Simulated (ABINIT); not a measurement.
Two runs on MgS (F-43m).

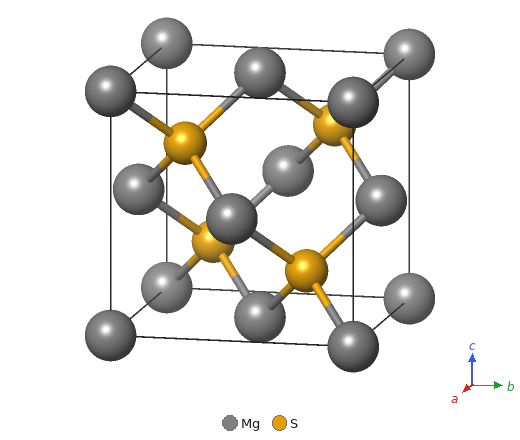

The structure (magnesium grey, sulfur orange). Bonds to atoms that aren't drawn are left out. Some periodic images of atoms are drawn too.

```
Mg S
1.0
     0.00000    2.83312    2.83312
     2.83312    0.00000    2.83312
     2.83312    2.83312    0.00000
Mg S
1 1
Direct
  0.00000 0.00000 0.00000
  0.75000 0.75000 0.75000
```

The cell and positions are those that the Materials Project relaxed with its own functionals (PBE, PBE+U or r2SCAN), kept fixed. This is not the form that MgS usually takes at ambient conditions.

The first (ABINIT, G0W0 on LDA, norm-conserving files, 4×4×4 mesh, 38 bands, screening to 106.1 eV, Godby-Needs plasmon pole) moved the gap on the mesh from 3.17 eV to 4.92 eV.

Q: What gap does the second give (ABINIT, evGW on LDA, norm-conserving files, 4×4×4 mesh, 38 bands, screening to 106.1 eV, Godby-Needs plasmon pole, carried to self-consistency)?

5.72 eV, that is +0.80 eV from the first. Updating W too weakens the screening and widens the gap further.

The 4×4×4 mesh is coarse for this cell, which bears on the long-range parts of exchange and screening.

In the updated screening the q = 0 part is built from Kohn-Sham bands under a rigid shift, the other q from the quasiparticle levels.

Wall times in the study that this comes from, which may hold more runs than are used here (ABINIT, LDA, MgS, 2 atoms, cutoff 38 Ha), all on 4 MPI ranks of Arm Neoverse N1, shared host:

| run | k-mesh | bands | screening cutoff | frequencies | runs | wall time |
| --- | --- | --- | --- | --- | --- | --- |
| SCF | 6×6×6 | – | – | – | 1 | 14 s |
| states at fixed density | 4×4×4 | 42 | – | – | 1 | 12 s |
| screening | 4×4×4 | 38 | 3.9 Ha | plasmon pole | 1 | 12 s |
| G0W0 self-energy | 4×4×4 | 38 | 3.9 Ha | plasmon pole | 1 | 4.2 s |
| screening, one cycle | 4×4×4 | 38 | 3.9 Ha | plasmon pole | 6 | 4 to 11 s each |
| evGW self-energy, one cycle | 4×4×4 | 38 | 3.9 Ha | plasmon pole | 3 | 61 s each |

Each time is that of one step. Some steps read the files of earlier runs, which need not all be listed here.

[Paths, hosts, dates, memory and timing lines, banners, echoed tables and standing remarks are left out of the program output.]

[Logs are printed without paths, hosts, clocks, repeated set-up lines and the standing remarks that a program may print on its own settings, such as how far it seeks lower states.]

[Runs of the session that timed out or met a known fault of the program may be left out.]

[Hosts, paths, dates, database ids (printed as entryN), source tags and the programs' standing remarks are cut or masked in the printed files.]

[G0W0 gaps are taken among the corrected bands and points alone; a level outside them can change the order at an edge.]

[Where the unnamed code stands beside ABINIT at settings called matched, ABINIT's density can come from a denser mesh and the files from another edition; pairs whose starting gaps differed by over 0.03 eV were left out, so agreement reads better than it is.]
